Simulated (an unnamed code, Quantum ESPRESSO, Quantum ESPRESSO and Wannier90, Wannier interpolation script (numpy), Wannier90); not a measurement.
**Spin Hall response of HgPd**

Aim: the intrinsic spin Hall conductivity of HgPd and its change with filling.

Method: PBE, plane waves, spinors with spin–orbit coupling; Wannier interpolation, in Quantum ESPRESSO and Wannier90.

In doubt: a PseudoDojo file used here is known to give poor structures and forces, which bears on pressures, cells, forces and phonons.

## 1. The structure

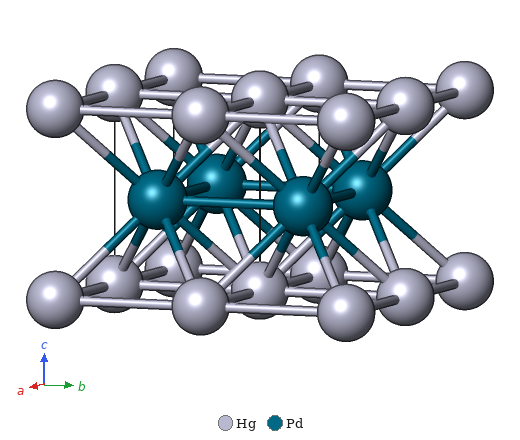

The cell as given, slightly off an axis (mercury light grey, palladium blue). 2×2×1 cells are drawn. Some periodic images of atoms are drawn too.

The cell is taken from the Crystallography Open Database. 

## 2. The state with spin–orbit coupling

A spin Hall current needs spin–orbit coupling here, so the states are spinors from the start. The run fixes the density and the energy scale for the windows of the Wannier step.

scf.in

```
&control
  calculation = 'scf', prefix = 'w', outdir = './tmp', pseudo_dir = './pseudo'
/
&system
  ibrav = 0, nat = 2, ntyp = 2
  ecutwfc = 70
  occupations = 'smearing', smearing = 'fd', degauss = 0.003675
  nbnd = 55
  noncolin = .true., lspinorb = .true.
/
&electrons
  conv_thr = 1e-09, mixing_beta = 0.4, mixing_mode = 'plain', electron_maxstep = 100
/
CELL_PARAMETERS angstrom
 3.02600000 0.00000000 0.00000000
 0.00000000 3.02600000 0.00000000
 0.00000000 0.00000000 3.70200000
ATOMIC_SPECIES
 Hg 1.0 Hg.upf
 Pd 1.0 Pd.upf
ATOMIC_POSITIONS crystal
 Hg 0.00000000 0.00000000 0.00000000
 Pd 0.50000000 0.50000000 0.50000000
K_POINTS automatic
 7 7 6 0 0 0
```

Command:

```bash
OMP_NUM_THREADS=1 mpirun -n 2 pw.x -nk 2 -in scf.in > scf.out
```

The program printed:

```text
[excerpt: banner, timings and solver notes left out]
Program PWSCF v.7.5 starts
     bravais-lattice index     =            0
     lattice parameter (alat)  =       5.7183  a.u.
     unit-cell volume          =     228.7551 (a.u.)^3
     number of atoms/cell      =            2
     number of atomic types    =            2
     number of electrons       =        38.00
     number of Kohn-Sham states=           55
     kinetic-energy cutoff     =      70.0000  Ry
     charge density cutoff     =     280.0000  Ry
     scf convergence threshold =      1.0E-09
     mixing beta               =       0.4000
     number of iterations used =            8  plain     mixing
     Exchange-correlation= PBE
                           (   1   4   3   4   0   0   0)
     Non magnetic calculation with spin-orbit
     celldm(1)=   5.718311  celldm(2)=   0.000000  celldm(3)=   0.000000
     celldm(4)=   0.000000  celldm(5)=   0.000000  celldm(6)=   0.000000
     crystal axes: (cart. coord. in units of alat)
               a(1) = (   1.000000   0.000000   0.000000 )
               a(2) = (   0.000000   1.000000   0.000000 )
               a(3) = (   0.000000   0.000000   1.223397 )
     reciprocal axes: (cart. coord. in units 2 pi/alat)
               b(1) = (  1.000000  0.000000  0.000000 )
               b(2) = (  0.000000  1.000000  0.000000 )
               b(3) = (  0.000000  0.000000  0.817396 )
     PseudoPot. # 1 for Hg read from file:
     ./pseudo/Hg.upf
     Pseudo is Norm-conserving + core correction, Zval = 20.0
     Generated using ONCVPSP code by D. R. Hamann
     PseudoPot. # 2 for Pd read from file:
     ./pseudo/Pd.upf
     Pseudo is Norm-conserving + core correction, Zval = 18.0
     Generated using ONCVPSP code by D. R. Hamann
     atomic species   valence    mass     pseudopotential
     Hg               20.00     1.00000     Hg( 1.00)
     Pd               18.00     1.00000     Pd( 1.00)
     16 Sym. Ops., with inversion, found
   Cartesian axes
     site n.     atom                  positions (alat units)
         1        Hg     tau(   1) = (   0.0000000   0.0000000   0.0000000  )
         2        Pd     tau(   2) = (   0.5000000   0.5000000   0.6116986  )
     number of k points=    40  Fermi-Dirac smearing, width (Ry)=  0.0037
                       cart. coord. in units 2pi/alat
        k(    1) = (   0.0000000   0.0000000   0.0000000), wk =   0.0034014
        k(    2) = (   0.0000000   0.0000000   0.1362327), wk =   0.0068027
[... cut ...]
   -39.0118 -39.0118 -33.3047 -33.3047 -28.8617 -28.8617 -28.8463 -28.8463
    10.8836  10.8836  11.0859  11.0859  12.2361  12.2361  12.6252  12.6252
    13.9927  13.9927  15.7790  15.7790  16.8349  16.8349  17.1781  17.1781
    17.9765  17.9765  18.6566  18.6566  19.9584  19.9584  21.5076  21.5076
    23.4942  23.4942  26.9356  26.9356  27.9165  27.9165  29.8275  29.8275
    30.4555  30.4555  31.6308  31.6308  37.8989  37.8989  39.1358
          k = 0.4286 0.4286 0.2725 (  2250 PWs)   bands (ev):
   -95.3020 -95.3020 -64.4257 -64.4257 -57.2944 -57.2944 -39.0495 -39.0495
   -39.0130 -39.0130 -33.3058 -33.3058 -28.8618 -28.8618 -28.8490 -28.8490
    11.0287  11.0287  11.2290  11.2290  12.3821  12.3821  13.2435  13.2435
    14.0006  14.0006  15.4766  15.4766  15.9676  15.9676  16.2658  16.2658
    18.0184  18.0184  18.7123  18.7123  21.2105  21.2105  23.0966  23.0966
    23.6805  23.6805  26.0466  26.0466  27.0856  27.0856  28.2649  28.2649
    28.7597  28.7597  30.5388  30.5388  39.6983  39.6983  40.8960
          k = 0.4286 0.4286-0.4087 (  2264 PWs)   bands (ev):
   -95.3020 -95.3020 -64.4258 -64.4258 -57.2944 -57.2944 -39.0492 -39.0492
   -39.0136 -39.0136 -33.3064 -33.3064 -28.8619 -28.8619 -28.8504 -28.8504
    11.1107  11.1107  11.2873  11.2873  12.4672  12.4672  13.6992  13.6992
    13.9976  13.9976  15.3538  15.3538  15.5064  15.5064  15.9168  15.9168
    18.0392  18.0392  18.7244  18.7244  21.3333  21.3333  24.0868  24.0868
    24.5300  24.5300  25.5262  25.5262  26.5673  26.5673  27.1072  27.1072
    28.6521  28.6521  29.3785  29.3785  42.2050  42.2052  42.3536
     the Fermi energy is    19.9175 ev
!    total energy              =    -604.70720457 Ry
     estimated scf accuracy    <          2.8E-10 Ry
     smearing contrib. (-TS)   =      -0.00042925 Ry
     internal energy E=F+TS    =    -604.70677533 Ry
     The total energy is F=E-TS. E is the sum of the following terms:
     one-electron contribution =    -196.17692811 Ry
     hartree contribution      =     119.51608968 Ry
     xc contribution           =     -97.84933309 Ry
     ewald contribution        =    -430.19660380 Ry
     convergence has been achieved in  10 iterations
     XML data file, charge density, pseudopotentials, collected wavefunctions
     Called by init_run:
     Called by electrons:
     Called by c_bands:
     Called by *egterg:
     Called by h_psi:
                                        0.00s GPU  (     838 calls)
     General routines
     Parallel routines
=------------------------------------------------------------------------------=
   JOB DONE.
=------------------------------------------------------------------------------=
=------------------------------------------------------------------------------=
   JOB DONE.
=------------------------------------------------------------------------------=
```

The job ended after 43 s (2 MPI ranks of Intel Xeon 6975P-C (Granite Rapids), shared host).

Read from the output:

```
Fermi energy : 19.92 eV
```

The run, held to time reversal, converged; its Fermi energy lies at 19.92 eV on this program's zero.

## 3. Reference path

A path that lies mostly off the mesh serves as the test of the interpolation.

bands.in

```
&control
  calculation = 'bands', prefix = 'w', outdir = './tmp', pseudo_dir = './pseudo', verbosity = 'low'
/
&system
  ibrav = 0, nat = 2, ntyp = 2
  ecutwfc = 70
  occupations = 'smearing', smearing = 'fd', degauss = 0.003675
  nbnd = 55
  noncolin = .true., lspinorb = .true.
/
&electrons
  conv_thr = 1e-09, mixing_beta = 0.4, mixing_mode = 'plain', electron_maxstep = 100, diago_full_acc = .true.
/
CELL_PARAMETERS angstrom
 3.02600000 0.00000000 0.00000000
 0.00000000 3.02600000 0.00000000
 0.00000000 0.00000000 3.70200000
ATOMIC_SPECIES
 Hg 1.0 Hg.upf
 Pd 1.0 Pd.upf
ATOMIC_POSITIONS crystal
 Hg 0.00000000 0.00000000 0.00000000
 Pd 0.50000000 0.50000000 0.50000000
K_POINTS crystal_b
6
 0.00000000 0.00000000 0.00000000 10
 0.00000000 0.50000000 0.00000000 10
 0.50000000 0.50000000 0.00000000 10
 0.00000000 0.00000000 0.00000000 10
 0.00000000 0.00000000 0.50000000 10
 0.00000000 0.50000000 0.50000000 10
```

Command:

```bash
OMP_NUM_THREADS=1 mpirun -n 2 pw.x -nk 2 -in bands.in > bands.out
```

The program printed:

```text
[excerpt: banner, timings and solver notes left out]
[banner, memory and clock lines left out]
     bravais-lattice index     =            0
     lattice parameter (alat)  =       5.7183  a.u.
     unit-cell volume          =     228.7551 (a.u.)^3
     number of atoms/cell      =            2
     number of atomic types    =            2
     number of electrons       =        38.00
     number of Kohn-Sham states=           55
     kinetic-energy cutoff     =      70.0000  Ry
     charge density cutoff     =     280.0000  Ry
     Exchange-correlation= PBE
[...]
-95.3030 -95.3030 -64.4298 -64.4298 -57.2899 -57.2899 -39.0378 -39.0378
   -38.9958 -38.9958 -33.2899 -33.2899 -28.8623 -28.8623 -28.8056 -28.8056
    10.8792  10.8792  11.0022  11.0022  12.4389  12.4389  12.8091  12.8091
    13.5944  13.5944  15.3641  15.3641  16.7378  16.7378  18.0334  18.0334
    18.1003  18.1003  18.2112  18.2112  18.4728  18.4728  18.9892  18.9892
    21.7891  21.7891  24.3147  24.3147  32.8877  32.8877  33.4885  33.4885
    34.3069  34.3069  36.1368  36.1368  39.2350  39.2350  39.4631
     XML data file, pseudopotentials, collected wavefunctions
                                        0.00s GPU  (     973 calls)
                                        0.00s GPU  (     973 calls)
```

Wall time 31 s (2 MPI ranks); 62 s of CPU time.

## 4. Non-self-consistent run

This interface needs every point of a uniform mesh, without symmetry, and many empty states for the outer window.

nscf.in

```
&control
  calculation = 'nscf', prefix = 'w', outdir = './tmp', pseudo_dir = './pseudo', verbosity = 'low'
/
&system
  ibrav = 0, nat = 2, ntyp = 2
  ecutwfc = 70
  occupations = 'smearing', smearing = 'fd', degauss = 0.003675
  nbnd = 90
  noncolin = .true., lspinorb = .true.
  nosym = .true., noinv = .true.
/
&electrons
  conv_thr = 1e-09, mixing_beta = 0.4, mixing_mode = 'plain', electron_maxstep = 100, diago_full_acc = .true.
/
CELL_PARAMETERS angstrom
 3.02600000 0.00000000 0.00000000
 0.00000000 3.02600000 0.00000000
 0.00000000 0.00000000 3.70200000
ATOMIC_SPECIES
 Hg 1.0 Hg.upf
 Pd 1.0 Pd.upf
ATOMIC_POSITIONS crystal
 Hg 0.00000000 0.00000000 0.00000000
 Pd 0.50000000 0.50000000 0.50000000
K_POINTS crystal
100
 0.0000000000 0.0000000000 0.0000000000 0.01000000
 0.0000000000 0.0000000000 0.2500000000 0.01000000
 0.0000000000 0.0000000000 0.5000000000 0.01000000
 ... (the rest of the uniform mesh)
```

Command:

```bash
OMP_NUM_THREADS=1 mpirun -n 2 pw.x -nk 2 -in nscf.in > nscf.out
```

The program printed:

```text
[excerpt: banner, timings and solver notes left out]
[banner, memory and clock lines left out]
     bravais-lattice index     =            0
     lattice parameter (alat)  =       5.7183  a.u.
     unit-cell volume          =     228.7551 (a.u.)^3
     number of atoms/cell      =            2
     number of atomic types    =            2
     number of electrons       =        38.00
     number of Kohn-Sham states=           90
     kinetic-energy cutoff     =      70.0000  Ry
     charge density cutoff     =     280.0000  Ry
[...]
Dense  grid:    18057 G-vectors     FFT dimensions: (  32,  32,  40)
     The potential is recalculated from file :
     ./tmp/w.save/charge-density
     Starting wfcs are   38 randomized atomic wfcs +   52 random wfcs
     Band Structure Calculation
     End of band structure calculation
     Number of k-points >= 100: set verbosity='high' to print the bands.
     the Fermi energy is    20.0826 ev
     (compare with:    19.9175 eV, computed in scf)
     XML data file, pseudopotentials, collected wavefunctions
                                        0.00s GPU  (    1820 calls)
                                        0.00s GPU  (    1820 calls)
```

It took 2.1 min on 2 MPI ranks; 4.2 min of CPU time.

## 5. The interface to Wannier90

Overlaps between neighbouring points give spreads and the position operator; the spin matrices serve the spin current.

pw2wan.in

```
&inputpp
  outdir = './tmp', prefix = 'w', seedname = 'w'
  write_mmn = .true., write_amn = .true., write_spn = .true., spn_formatted = .true.
/
```

Command:

```bash
OMP_NUM_THREADS=1 mpirun -n 2 pw2wannier90.x -in pw2wan.in > pw2wannier90.out
```

The program printed:

```text
[excerpt: banner, timings and solver notes left out]
[banner, memory and clock lines left out]
     Reading nscf_save data
     ./tmp/w.save/
     IMPORTANT: XC functional enforced from input :
     Exchange-correlation= PBE
                           (   1   4   3   4   0   0   0)
     Any further DFT definition will be discarded
     Please, verify this is what you really want
     Reading collected, re-writing distributed wavefunctions
      Spin CASE ( non-collinear )
  Wannier mode is: standalone
  -----------------
  *** Reading nnkp
  -----------------
[...]
0.000000    0.000000    0.000000  1  1  1    1.000000
[... cut ...]
  *** Compute  A projections
  Number of local k points =      100
  AMN calculated
  ---------------
  *** Compute  M
  ---------------
  Number of local k points =      100
  MMN calculated
  ------------------
  *** Compute  Spin
  ------------------
  Number of local k points =      100
  SPIN calculated
  *** Orbital terms are not computed
  *** SHC terms are not computed
  ----------------
  *** Write bands
  ----------------
  *** Plot info is not printed
  *** Parity info is not printed
  ------------
  *** Stop pp
  ------------
     Internal routines:
     Internal routines:
```

Wall time 29 s (2 MPI ranks).

## 6. Wannier90

The subspace is chosen for smoothness across the zone with the frozen states kept; with no localisation steps the functions are the projections of the trial orbitals on that subspace.

w.win

```
num_wann = 36
num_bands = 74
exclude_bands = 1-16
dis_win_max = 57.63
dis_froz_max = 22.92
dis_num_iter = 100
dis_conv_tol = 1e-7
dis_mix_ratio = 0.8
num_iter = 0
conv_tol = 1e-6
conv_window = 4
num_print_cycles = 50
guiding_centres = true
spinors = true
spn_formatted = true
write_u_matrices = true
begin projections
f=0.000000,0.000000,0.000000:s;p;d
f=0.500000,0.500000,0.500000:s;p;d
end projections
begin unit_cell_cart
ang
 3.02600000 0.00000000 0.00000000
 0.00000000 3.02600000 0.00000000
 0.00000000 0.00000000 3.70200000
end unit_cell_cart
begin atoms_frac
Hg 0.00000000 0.00000000 0.00000000
Pd 0.50000000 0.50000000 0.50000000
end atoms_frac
mp_grid = 5 5 4
begin kpoints
 0.0000000000 0.0000000000 0.0000000000
 0.0000000000 0.0000000000 0.2500000000
 0.0000000000 0.0000000000 0.5000000000
 ... (the rest of the uniform mesh)
end kpoints
```

Command:

```bash
OMP_NUM_THREADS=1 mpirun -n 2 wannier90.x w > wannier90.out
```

The program printed:

```text
[excerpt: banners, tables of k-points and intermediate centres left out]
                                    SYSTEM
                                    ------
                              Lattice Vectors (Ang)
                    a_1     3.026000   0.000000   0.000000
                    a_2     0.000000   3.026000   0.000000
                    a_3     0.000000   0.000000   3.702000
                   Unit Cell Volume:      33.89801  (Ang^3)
                        Reciprocal-Space Vectors (Ang^-1)
                    b_1     2.076400   0.000000   0.000000
                    b_2     0.000000   2.076400   0.000000
                    b_3     0.000000   0.000000   1.697241
 *----------------------------------------------------------------------------*
 |   Site       Fractional Coordinate          Cartesian Coordinate (Ang)     |
 +----------------------------------------------------------------------------+
 | hg   1   0.00000   0.00000   0.00000   |    0.00000   0.00000   0.00000    |
 | pd   1   0.50000   0.50000   0.50000   |    1.51300   1.51300   1.85100    |
 *----------------------------------------------------------------------------*
                                ------------
                                K-POINT GRID
                                ------------
             Grid size =  5 x  5 x  4      Total points =  100
 *---------------------------------- MAIN ------------------------------------*
 |  Number of Wannier Functions               :                36             |
 |  Number of Objective Wannier Functions     :                36             |
 |  Number of input Bloch states              :                74             |
[... cut ...]
  WF centre and spread    4  (  0.000000,  0.000000, -0.000000 )     1.99329205
  WF centre and spread    5  ( -0.000000, -0.000000,  0.000000 )     1.88297002
  WF centre and spread    6  (  0.000000, -0.000000,  0.000000 )     1.88297002
  WF centre and spread    7  ( -0.000000,  0.000000,  0.000000 )     1.88297002
  WF centre and spread    8  ( -0.000000, -0.000000, -0.000000 )     1.88297002
  WF centre and spread    9  (  0.000000, -0.000000, -0.000000 )     0.72581474
  WF centre and spread   10  (  0.000000, -0.000000, -0.000000 )     0.72581474
  WF centre and spread   11  ( -0.000000, -0.000000,  0.000000 )     0.71421925
  WF centre and spread   12  (  0.000000,  0.000000,  0.000000 )     0.71421925
  WF centre and spread   13  ( -0.000000, -0.000000, -0.000000 )     0.71421925
  WF centre and spread   14  (  0.000000, -0.000000, -0.000000 )     0.71421925
  WF centre and spread   15  ( -0.000000,  0.000000,  0.000000 )     0.72191198
  WF centre and spread   16  (  0.000000, -0.000000, -0.000000 )     0.72191198
  WF centre and spread   17  ( -0.000000, -0.000000, -0.000000 )     0.72150939
  WF centre and spread   18  ( -0.000000,  0.000000, -0.000000 )     0.72150939
  WF centre and spread   19  (  1.513000,  1.513000,  1.851000 )     2.02163616
  WF centre and spread   20  (  1.513000,  1.513000,  1.851000 )     2.02163616
  WF centre and spread   21  (  1.513000,  1.513000,  1.851000 )     2.19589978
  WF centre and spread   22  (  1.513000,  1.513000,  1.851000 )     2.19589978
  WF centre and spread   23  (  1.513000,  1.513000,  1.851000 )     2.06992256
  WF centre and spread   24  (  1.513000,  1.513000,  1.851000 )     2.06992256
  WF centre and spread   25  (  1.513000,  1.513000,  1.851000 )     2.06992256
  WF centre and spread   26  (  1.513000,  1.513000,  1.851000 )     2.06992256
  WF centre and spread   27  (  1.513000,  1.513000,  1.851000 )     0.76147083
  WF centre and spread   28  (  1.513000,  1.513000,  1.851000 )     0.76147083
  WF centre and spread   29  (  1.513000,  1.513000,  1.851000 )     0.72828896
  WF centre and spread   30  (  1.513000,  1.513000,  1.851000 )     0.72828896
  WF centre and spread   31  (  1.513000,  1.513000,  1.851000 )     0.72828896
  WF centre and spread   32  (  1.513000,  1.513000,  1.851000 )     0.72828896
  WF centre and spread   33  (  1.513000,  1.513000,  1.851000 )     0.73869347
  WF centre and spread   34  (  1.513000,  1.513000,  1.851000 )     0.73869347
  WF centre and spread   35  (  1.513000,  1.513000,  1.851000 )     0.73245805
  WF centre and spread   36  (  1.513000,  1.513000,  1.851000 )     0.73245805
  Sum of centres and spreads ( 27.234000, 27.234000, 33.318000 )    46.34018249
         Spreads (Ang^2)       Omega I      =    26.823027841
        ================       Omega D      =     0.000312235
                               Omega OD     =    19.516842410
    Final Spread (Ang^2)       Omega Total  =    46.340182486
 Writing checkpoint file w.chk... done
 *---------------------------------------------------------------------------*
 |                               PLOTTING                                    |
 *---------------------------------------------------------------------------*
 *===========================================================================*
 *===========================================================================*
 All done: wannier90 exiting
```

Read from the output:

| Quantity | Value |
| --- | --- |
| gauge-invariant spread | 26.82 Å² |
| diagonal spread | 3.12e-4 Å² |
| off-diagonal spread | 19.52 Å² |
| total spread | 46.34 Å² |

(Continued in part 2 of 2.)

[Logs and program files are shortened in this print: banners, set-up blocks, solver, clock and traceback lines can be left out without a mark of their own.]

[Logs are printed without paths, hosts, clocks, repeated set-up lines and the standing remarks that a program may print on its own settings, such as how far it seeks lower states.]

[Hosts, paths, dates, database ids (printed as entryN), source tags and the programs' standing remarks are cut or masked in the printed files.]

[Where a cell is said to come from a database of computed structures, the database is the Materials Project.]

[Lattice constants of own cells that a recipe calls measured were typed without a cited source.]
